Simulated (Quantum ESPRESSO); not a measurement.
# SnS2 (Berndtite-2T): functionals and potentials for phonons, part 2 of 6

How much do the vibrations of SnS2 (Berndtite-2T) move from one level of theory to another?

Quantum ESPRESSO 7.5; DFT LDA, scalar-relativistic, plane waves, PseudoDojo norm-conserving pseudopotentials.

So far. Step 2 (A probe with smearing): A gap of 1.3 eV opens on this mesh, so the crystal is taken as an insulator; the start stands at -0.52 GPa. Step 4 (Ground state): The cell stands at -0.0083 GPa, close enough for phonons.

The database entry behind the starting cell differs from later determinations by our own check (c about 0.5 % short), so it need not match the best structure at ambient conditions.

## (5) Linear response at Γ

At q = 0 one unit cell holds all displacements; symmetry groups them into irreducible representations that are solved one by one. The response to a field gives ε∞ and the Born charges, which polar modes need.

Contents of ph.in:

```
phonons
&INPUTPH
  prefix = 'x'
  outdir = './tmp'
  fildyn = 'g.dyn'
  tr2_ph = 1.0d-18
  epsil  = .true.
/
0.000000000000 0.000000000000 0.000000000000
```

Started as:

```bash
OMP_NUM_THREADS=1 mpirun -n 4 ph.x -nk 4 -in ph.in > ph.out
```

The log of the run:

```text
[banners, grids, parts of the stress and lines that vanish by symmetry left out]
[banner, memory and clock lines left out]
Program PHONON v.7.5

     ./tmp/x.save/

     IMPORTANT: XC functional enforced from input :
     Exchange-correlation= PW
                           (   1   4   0   0   0   0   0)
     Any further DFT definition will be discarded
     Please, verify this is what you really want

     G-vector sticks info

     Reading collected, re-writing distributed wavefunctions in ./tmp/

     Number and degeneracy of irreps per q-point
       N         xq(1)         xq(2)         xq(3)   N irreps
       1   0.000000000   0.000000000   0.000000000       6
        1   2   1   1   2   2

     Calculation of q =    0.0000000   0.0000000   0.0000000

     phonons

     bravais-lattice index     =            4
     lattice parameter (alat)  =       6.8687  a.u.
     unit-cell volume          =     439.1848 (a.u.)^3
     number of atoms/cell      =            3
     number of atomic types    =            2
     kinetic-energy cut-off    =      72.0000  Ry
     charge density cut-off    =     288.0000  Ry
     convergence threshold     =      1.0E-18
     beta                      =       0.7000
     number of iterations used =            4
     Exchange-correlation= PW
                           (   1   4   0   0   0   0   0)

     celldm(1)=    6.86868  celldm(2)=    0.00000  celldm(3)=    1.56494
     celldm(4)=    0.00000  celldm(5)=    0.00000  celldm(6)=    0.00000

     crystal axes: (cart. coord. in units of alat)
               a(1) = (  1.0000  0.0000  0.0000 )
               a(2) = ( -0.5000  0.8660  0.0000 )
               a(3) = (  0.0000  0.0000  1.5649 )

     reciprocal axes: (cart. coord. in units 2 pi/alat)
               b(1) = (  1.0000  0.5774 -0.0000 )
               b(2) = (  0.0000  1.1547  0.0000 )
               b(3) = (  0.0000 -0.0000  0.6390 )

     Atoms inside the unit cell:

     Cartesian axes

     site n.  atom      mass           positions (alat units)
        1  Sn    118.7100   tau(    1) = (    0.00000    0.00000    0.00000  )
        2  S      32.0600   tau(    2) = (   -0.00000    0.57735    0.40386  )
        3  S      32.0600   tau(    3) = (    0.50000    0.28868    1.16108  )

     Computing dynamical matrix for
                    q = (   0.0000000   0.0000000   0.0000000 )

     13 Sym.Ops. (with q -> -q+G )

     G cutoff =  344.1752  (  36221 G-vectors)     FFT grid: ( 40, 40, 60)
     number of k points=    43
                       cart. coord. in units 2pi/alat
        k(    1) = (   0.0000000   0.0000000   0.0000000), wk =   0.0061728
        k(    2) = (   0.0000000   0.0000000   0.1597510), wk =   0.0123457
        k(    3) = (   0.0000000   0.0000000  -0.3195020), wk =   0.0061728
        [... further k-points left out ...]

     PseudoPot. # 1 for Sn read from file:
     ./pseudo/Sn.upf
     Pseudo is Norm-conserving + core correction, Zval = 14.0
     Using radial grid of 1608 points,  6 beta functions with:
                l(1) =   0
                l(2) =   0
                l(3) =   1
                l(4) =   1
                l(5) =   2
                l(6) =   2

     PseudoPot. # 2 for S  read from file:
     ./pseudo/S.upf
     Pseudo is Norm-conserving + core correction, Zval =  6.0
     Using radial grid of 1132 points,  6 beta functions with:
                l(1) =   0
                l(2) =   0
                l(3) =   1
                l(4) =   1
                l(5) =   2
                l(6) =   2

     Mode symmetry, D_3d (-3m)  point group:

     Electric field:
     Dielectric constant
     Born effective charges as d Force / d E

     Atomic displacements:
     There are    6 irreducible representations

     Representation     1      1 modes -  To be done

     Representation     2      2 modes -  To be done

     Representation     3      1 modes -  To be done

     Representation     4      1 modes -  To be done

     Representation     5      2 modes -  To be done

     Representation     6      2 modes -  To be done

     Alpha used in Ewald sum =   2.8000

     Electric Fields Calculation

      iter #   1   av.it.:   8.2
      thresh= 1.000E-02 alpha_mix =  0.700 |ddv_scf|^2 =  3.852E-06

      iter #   2   av.it.:  13.4
      thresh= 1.963E-04 alpha_mix =  0.700 |ddv_scf|^2 =  8.950E-06

      iter #   3   av.it.:  11.2
      thresh= 2.992E-04 alpha_mix =  0.700 |ddv_scf|^2 =  8.389E-09

      iter #   4   av.it.:  14.4
      thresh= 9.159E-06 alpha_mix =  0.700 |ddv_scf|^2 =  1.606E-10

      iter #   5   av.it.:  14.8
      thresh= 1.267E-06 alpha_mix =  0.700 |ddv_scf|^2 =  1.326E-11

      iter #   6   av.it.:  14.8
      thresh= 3.641E-07 alpha_mix =  0.700 |ddv_scf|^2 =  6.051E-13

      iter #   7   av.it.:  14.1
      thresh= 7.779E-08 alpha_mix =  0.700 |ddv_scf|^2 =  2.316E-14

      iter #   8   av.it.:  13.9
      thresh= 1.522E-08 alpha_mix =  0.700 |ddv_scf|^2 =  5.209E-16

      iter #   9   av.it.:  14.9
      thresh= 2.282E-09 alpha_mix =  0.700 |ddv_scf|^2 =  2.663E-16

      iter #  10   av.it.:  13.5
      thresh= 1.632E-09 alpha_mix =  0.700 |ddv_scf|^2 =  1.683E-17

      iter #  11   av.it.:  13.2
      thresh= 4.103E-10 alpha_mix =  0.700 |ddv_scf|^2 =  1.559E-19

     End of electric fields calculation

          Dielectric constant in cartesian axis

          (       9.665184146       0.000000000       0.000000000 )
          (       0.000000000       9.665184146       0.000000000 )
          (       0.000000000       0.000000000       8.119363195 )

          Effective charges (d Force / dE) in cartesian axis without acoustic sum rule applied (asr)

           atom    1  Sn    Mean Z*:        4.00640
      Ex  (        4.96534        0.00000        0.00000 )
      Ey  (        0.00000        4.96534        0.00000 )
      Ez  (        0.00000        0.00000        2.08851 )
           atom    2  S     Mean Z*:       -2.01213
      Ex  (       -2.49581       -0.00000        0.00000 )
      Ey  (       -0.00000       -2.49581        0.00000 )
      Ez  (        0.00000       -0.00000       -1.04479 )
           atom    3  S     Mean Z*:       -2.01213
      Ex  (       -2.49581       -0.00000        0.00000 )
      Ey  (        0.00000       -2.49581        0.00000 )
      Ez  (        0.00000        0.00000       -1.04479 )

          Effective charges Sum: Mean:       -0.01787
             -0.02627        0.00000        0.00000
             -0.00000       -0.02627       -0.00000
              0.00000        0.00000       -0.00107

          Effective charges (d Force / dE) in cartesian axis with asr applied:
           atom    1  Sn    Mean Z*:        4.01235
      E*x (        4.97410        0.00000       -0.00000 )
      E*y (        0.00000        4.97410       -0.00000 )
      E*z (        0.00000        0.00000        2.08886 )
           atom    2  S     Mean Z*:       -2.00618
      E*x (       -2.48705       -0.00000       -0.00000 )
      E*y (       -0.00000       -2.48705        0.00000 )
      E*z (        0.00000       -0.00000       -1.04443 )
           atom    3  S     Mean Z*:       -2.00618
      E*x (       -2.48705       -0.00000        0.00000 )
      E*y (        0.00000       -2.48705        0.00000 )
      E*z (        0.00000        0.00000       -1.04443 )

     Representation #   1 mode #   1

     Self-consistent Calculation

      iter #   1   av.it.:   6.9
      thresh= 1.000E-02 alpha_mix =  0.700 |ddv_scf|^2 =  1.935E-05

      iter #   2   av.it.:  12.3
      thresh= 4.399E-04 alpha_mix =  0.700 |ddv_scf|^2 =  3.644E-05

      iter #   3   av.it.:  11.3
      thresh= 6.037E-04 alpha_mix =  0.700 |ddv_scf|^2 =  3.484E-08

[...]
End of self-consistent calculation

     Convergence has been achieved

     Representation #   2 modes #   2   3

     Self-consistent Calculation

[...]
End of self-consistent calculation

     Convergence has been achieved

     Representation #   3 mode #   4

     Self-consistent Calculation

[...]
End of self-consistent calculation

     Convergence has been achieved

     Representation #   4 mode #   5

     Self-consistent Calculation

[...]
End of self-consistent calculation

     Convergence has been achieved

     Representation #   5 modes #   6   7

     Self-consistent Calculation

[...]
End of self-consistent calculation

     Convergence has been achieved

     Representation #   6 modes #   8   9

     Self-consistent Calculation

[...]
iter #   3   av.it.:  14.1
      thresh= 8.837E-05 alpha_mix =  0.700 |ddv_scf|^2 =  1.152E-09

      iter #   4   av.it.:  14.3
      thresh= 3.395E-06 alpha_mix =  0.700 |ddv_scf|^2 =  5.830E-11

      iter #   5   av.it.:  14.5
      thresh= 7.635E-07 alpha_mix =  0.700 |ddv_scf|^2 =  2.096E-12

      iter #   6   av.it.:  14.3
      thresh= 1.448E-07 alpha_mix =  0.700 |ddv_scf|^2 =  2.519E-15

      iter #   7   av.it.:  13.7
      thresh= 5.019E-09 alpha_mix =  0.700 |ddv_scf|^2 =  1.292E-16

      iter #   8   av.it.:  13.6
      thresh= 1.137E-09 alpha_mix =  0.700 |ddv_scf|^2 =  1.502E-18

      iter #   9   av.it.:  14.5
      thresh= 1.226E-10 alpha_mix =  0.700 |ddv_scf|^2 =  1.399E-20

     End of self-consistent calculation

     Convergence has been achieved

     Number of q in the star =    1
     List of q in the star:
          1   0.000000000   0.000000000   0.000000000

          Dielectric constant in cartesian axis

          (       9.665184146       0.000000000       0.000000000 )
          (       0.000000000       9.665184146       0.000000000 )
          (       0.000000000       0.000000000       8.119363195 )

          Effective charges (d Force / dE) in cartesian axis without acoustic sum rule applied (asr)

           atom    1  Sn    Mean Z*:        4.00640
      Ex  (        4.96534        0.00000        0.00000 )
      Ey  (        0.00000        4.96534        0.00000 )
      Ez  (        0.00000        0.00000        2.08851 )
           atom    2  S     Mean Z*:       -2.01213
      Ex  (       -2.49581       -0.00000        0.00000 )
      Ey  (       -0.00000       -2.49581        0.00000 )
      Ez  (        0.00000       -0.00000       -1.04479 )
           atom    3  S     Mean Z*:       -2.01213
      Ex  (       -2.49581       -0.00000        0.00000 )
      Ey  (        0.00000       -2.49581        0.00000 )
      Ez  (        0.00000        0.00000       -1.04479 )

          Effective charges Sum: Mean:       -0.01787
             -0.02627        0.00000        0.00000
             -0.00000       -0.02627       -0.00000
              0.00000        0.00000       -0.00107

          Effective charges (d Force / dE) in cartesian axis with asr applied:
           atom    1  Sn    Mean Z*:        4.01235
      E*x (        4.97410        0.00000       -0.00000 )
      E*y (        0.00000        4.97410       -0.00000 )
      E*z (        0.00000        0.00000        2.08886 )
           atom    2  S     Mean Z*:       -2.00618
      E*x (       -2.48705       -0.00000       -0.00000 )
      E*y (       -0.00000       -2.48705        0.00000 )
      E*z (        0.00000       -0.00000       -1.04443 )
           atom    3  S     Mean Z*:       -2.00618
      E*x (       -2.48705       -0.00000        0.00000 )
      E*y (        0.00000       -2.48705        0.00000 )
      E*z (        0.00000        0.00000       -1.04443 )

     Diagonalizing the dynamical matrix

     q = (    0.000000000   0.000000000   0.000000000 )

 **************************************************************************
     freq (    1) =       0.029107 [THz] =       0.970904 [cm-1]
     freq (    2) =       0.034140 [THz] =       1.138788 [cm-1]
     freq (    3) =       0.034140 [THz] =       1.138788 [cm-1]
     freq (    4) =       6.171016 [THz] =     205.842921 [cm-1]
     freq (    5) =       6.171016 [THz] =     205.842921 [cm-1]
     freq (    6) =       6.392828 [THz] =     213.241789 [cm-1]
     freq (    7) =       6.392828 [THz] =     213.241789 [cm-1]
     freq (    8) =       9.200367 [THz] =     306.891197 [cm-1]
     freq (    9) =      10.066882 [THz] =     335.795045 [cm-1]
 **************************************************************************

     Mode symmetry, D_3d (-3m)  point group:

     freq (   1-   1) =          1.0  [cm-1]   --> A_2u L_2'       I
     freq (   2-   3) =          1.1  [cm-1]   --> E_u  L_3'       I
     freq (   4-   5) =        205.8  [cm-1]   --> E_u  L_3'       I
     freq (   6-   7) =        213.2  [cm-1]   --> E_g  L_3        R
     freq (   8-   8) =        306.9  [cm-1]   --> A_1g L_1        R
     freq (   9-   9) =        335.8  [cm-1]   --> A_2u L_2'       I
```

The job ended after 6.9 min (4 MPI ranks of Arm Neoverse V2, shared host).

Read from the output:

```yaml
miss_of_the_charge_sum_rule: 0.02628 e
largest_acoustic_frequency_at_the_zone_centre_before_the_sum_rule: 1.14 cm⁻¹
highest_optical_zone_centre_mode_no_lo_to_term: 335.8 cm⁻¹
lowest_optical_zone_centre_mode: 205.8 cm⁻¹
mean_high_frequency_dielectric_constant: 9.150
largest_born_charge_in_size_third_of_the_trace: 4.006 e
```

Born charge (rows field, columns displacement), before the sum rule (e), principal values of the symmetric part by kind of site:

| atom | atoms with these values | low | middle | high | mean |
| --- | --- | --- | --- | --- | --- |
| Sn1 | 1 | 2.09 | 4.97 | 4.97 | 4.01 |
| S2 | 2 | -2.50 | -2.50 | -1.04 | -2.01 |

In full for Sn1:

```
4.97 0.00 0.00
0.00 4.97 0.00
0.00 0.00 2.09
```

High-frequency dielectric tensor:

```
9.67 0.00 0.00
0.00 9.67 0.00
0.00 0.00 8.12
```

The acoustic modes at Γ come out as far as 1.1 cm⁻¹ from zero, where they should vanish, a small numerical error; the Born charges miss their sum rule by 0.026 e, which is fair.

## (6) Zone-centre analysis

A rigid shift of the crystal must cost nothing, but grids and finite bases break this; the acoustic sum rule is imposed before the matrix is diagonalised again. With Born charges the intensities follow, and the static dielectric tensor.

Contents of dynmat.in:

```
&INPUT
  fildyn = 'g.dyn'
  asr    = 'crystal'
  fileig = 'dynmat.eig'
  lperm  = .true.
/
```

Started as:

```bash
dynmat.x -in dynmat.in > dynmat.out
```

The log of the run:

```text
[banner, memory and clock lines left out]
Program DYNMAT v.7.5

     Reading Dynamical Matrix from file g.dyn
     ...Force constants read
     ...epsilon and Z* read
     Acoustic Sum Rule: || Z*(ASR) - Z*(orig)|| =    2.145795E-02
     Acoustic Sum Rule: ||dyn(ASR) - dyn(orig)||=    2.605985E-05
     A direction for q was not specified:TO-LO splitting will be absent

     Polarizability (A^3 units)
     multiply by 0.269060 for Clausius-Mossotti correction
        44.876464    0.000000    0.000000
         0.000000   44.876464    0.000000
         0.000000    0.000000   36.870751

     IR activities are in (D/A)^2/amu units

# mode   [cm-1]    [THz]      IR
    1     -0.00   -0.0000    0.0000
    2     -0.00   -0.0000    0.0000
    3      0.00    0.0000    0.0000
    4    205.85    6.1712   13.7109
    5    205.85    6.1712   13.7109
    6    213.24    6.3928    0.0000
    7    213.24    6.3928    0.0000
    8    306.89    9.2004    0.0000
    9    335.80   10.0670    2.4180

Electronic dielectric permittivity tensor (relative, adimensional)
         9.665184    0.000000    0.000000
         0.000000    9.665184    0.000000
         0.000000    0.000000    8.119363

 ... with zone-center polar mode contributions
        20.269171    0.000000    0.000000
         0.000000   20.269171   -0.000000
         0.000000   -0.000000    8.822115

[end of the log left out, with the tail of the file of modes that dynmat.x writes under the same name]
```

Run time: 0.47 s. Hardware: 1 thread.

This step gave:

| Property | Result |
| --- | --- |
| mean static dielectric constant | 16.45 |

Unit eigenvectors of the mass-weighted matrix after the sum rule; no LO-TO term. The modes at Γ (shares of kinetic energy by element, %):

| mode | frequency (cm⁻¹) | symmetry | Sn % | S % |
| --- | --- | --- | --- | --- |
| 1 | 0.0 | acoustic | 65 | 35 |
| 2 | 0.0 | acoustic | 65 | 35 |
| 3 | 0.0 | acoustic | 65 | 35 |
| 4 | 205.8 | Eu | 35 | 65 |
| 5 | 205.8 | Eu | 35 | 65 |
| 6 | 213.2 | Eg | 0 | 100 |
| 7 | 213.2 | Eg | 0 | 100 |
| 8 | 306.9 | A1g | 0 | 100 |
| 9 | 335.8 | A2u | 35 | 65 |

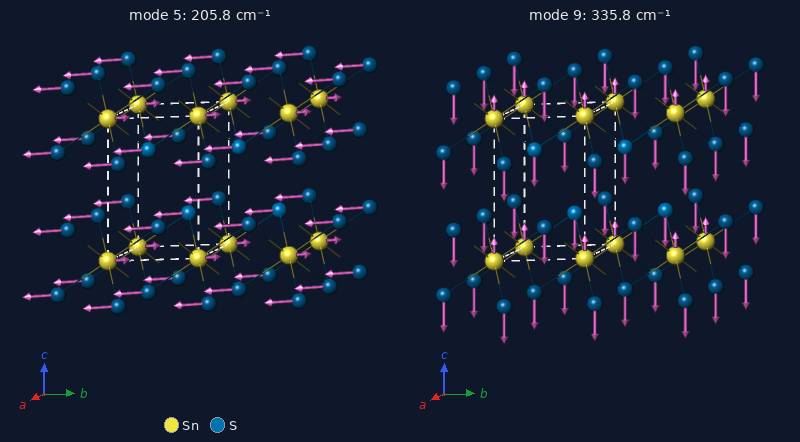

Displacement patterns of modes 5 and 9 at Γ; arrows are exaggerated. 1×2×1 cells are drawn. Some periodic images of atoms are drawn too.

Degenerate modes summed, no LO-TO term. Lines of the infrared spectrum (strongest = 100):

| position (cm⁻¹) | lines merged | label | IR intensity, relative |
| --- | --- | --- | --- |
| 206 | 2 | Eu | 100 |
| 213 | 2 | Eg | 0.0 |
| 307 | 1 | A1g | 0.0 |
| 336 | 1 | A2u | 8.8 |

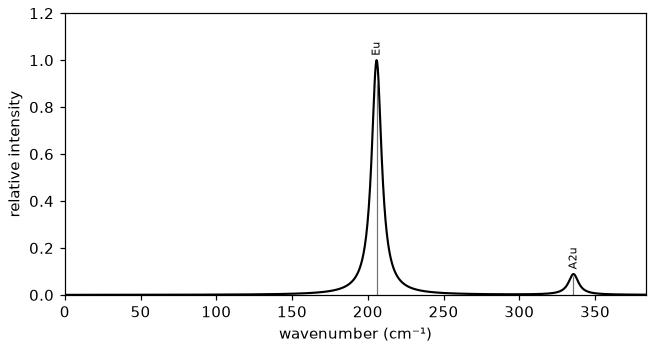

The infrared spectrum, broadened with Lorentzians of width 8 cm⁻¹; bars mark the lines.

Static dielectric tensor (ions relaxed, fixed cell):

```
20.27  0.00  0.00
 0.00 20.27  0.00
 0.00  0.00  8.82
```

The rule moves no optical mode by more than 0.1 cm⁻¹.

## (7) Modes along a direction of q (1 0 0)

A longitudinal polar mode sets up a macroscopic field that stiffens it; the term hangs on the direction from which q goes to zero.

Contents of dynmat.in:

```
&INPUT
  fildyn = 'g.dyn'
  asr    = 'crystal'
  fileig = 'dynmat.eig'
  q(1)   = 1.0
  q(2)   = 0.0
  q(3)   = 0.0
/
```

Started as:

```bash
dynmat.x -in dynmat.in > dynmat.out
```

The log of the run:

```text
[banner, memory and clock lines left out]
Program DYNMAT v.7.5

     Reading Dynamical Matrix from file g.dyn
     ...Force constants read
     ...epsilon and Z* read
     Acoustic Sum Rule: || Z*(ASR) - Z*(orig)|| =    2.145795E-02
     Acoustic Sum Rule: ||dyn(ASR) - dyn(orig)||=    2.605985E-05

     Polarizability (A^3 units)
     multiply by 0.269060 for Clausius-Mossotti correction
        44.876464    0.000000    0.000000
         0.000000   44.876464    0.000000
         0.000000    0.000000   36.870751

     IR activities are in (D/A)^2/amu units

# mode   [cm-1]    [THz]      IR
    1     -0.00   -0.0000    0.0000
    2     -0.00   -0.0000    0.0000
    3      0.00    0.0000    0.0000
    4    205.85    6.1712   13.7109
    5    213.24    6.3928    0.0000
    6    213.24    6.3928    0.0000
    7    298.10    8.9368   13.7109
    8    306.89    9.2004    0.0000
    9    335.80   10.0670    2.4180

[end of the log left out, with the tail of the file of modes that dynmat.x writes under the same name]
```

Elapsed: 0.47 s, on 1 thread.

Numbers from this step:

```
highest mode moved by the LO-TO term : 298.1 cm⁻¹
```

Zone-centre frequencies as printed; negative means imaginary. Modes:

| mode | frequency (cm⁻¹) |
| --- | --- |
| 1 | 0 |
| 2 | 0 |
| 3 | 0 |
| 4 | 205.8 |
| 5 | 213.2 |
| 6 | 213.2 |
| 7 | 298.1 |
| 8 | 306.9 |
| 9 | 335.8 |

The field moves one mode, from 206 to 298 cm⁻¹; the others stay.

## (8) Modes along a direction of q (0 0 1)

Contents of dynmat.in:

```
&INPUT
  fildyn = 'g.dyn'
  asr    = 'crystal'
  fileig = 'dynmat.eig'
  q(1)   = 0.0
  q(2)   = 0.0
  q(3)   = 1.0
/
```

Started as:

```bash
dynmat.x -in dynmat.in > dynmat.out
```

The log of the run:

```text
[banners, grids, parts of the stress and lines that vanish by symmetry left out]
[banner, memory and clock lines left out]
Program DYNMAT v.7.5

     Reading Dynamical Matrix from file g.dyn
     ...Force constants read
     ...epsilon and Z* read
     Acoustic Sum Rule: || Z*(ASR) - Z*(orig)|| =    2.145795E-02
     Acoustic Sum Rule: ||dyn(ASR) - dyn(orig)||=    2.605985E-05

     Polarizability (A^3 units)
     multiply by 0.269060 for Clausius-Mossotti correction
        44.876464    0.000000    0.000000
         0.000000   44.876464    0.000000
         0.000000    0.000000   36.870751

     IR activities are in (D/A)^2/amu units

# mode   [cm-1]    [THz]      IR
    1     -0.00   -0.0000    0.0000
    2     -0.00   -0.0000    0.0000
[...]
8    306.89    9.2004    0.0000
    9    350.03   10.4936    2.4180

[end of the log left out, with the tail of the file of modes that dynmat.x writes under the same name]
```

Elapsed: 0.47 s, on 1 thread.

This step gave:

```yaml
highest_mode_moved_by_the_lo_to_term: 350.0 cm⁻¹
```

Zone-centre frequencies as printed; negative means imaginary. Modes:

| mode | frequency (cm⁻¹) |
| --- | --- |
| 1 | 0 |
| 2 | 0 |
| 3 | 0 |
| 4 | 205.8 |
| 5 | 205.8 |
| 6 | 213.2 |
| 7 | 213.2 |
| 8 | 306.9 |
| 9 | 350 |

The field moves one mode, from 336 to 350 cm⁻¹; the others stay.

(Continued in part 3 of 6.)

[Host names and launcher messages were left out of these logs when they were recorded.]

[Logs are printed without paths, hosts, clocks, repeated set-up lines and the standing remarks that a program may print on its own settings, such as how far it seeks lower states.]

[Hosts, paths, dates, database ids (printed as entryN), source tags and the programs' standing remarks are cut or masked in the printed files.]
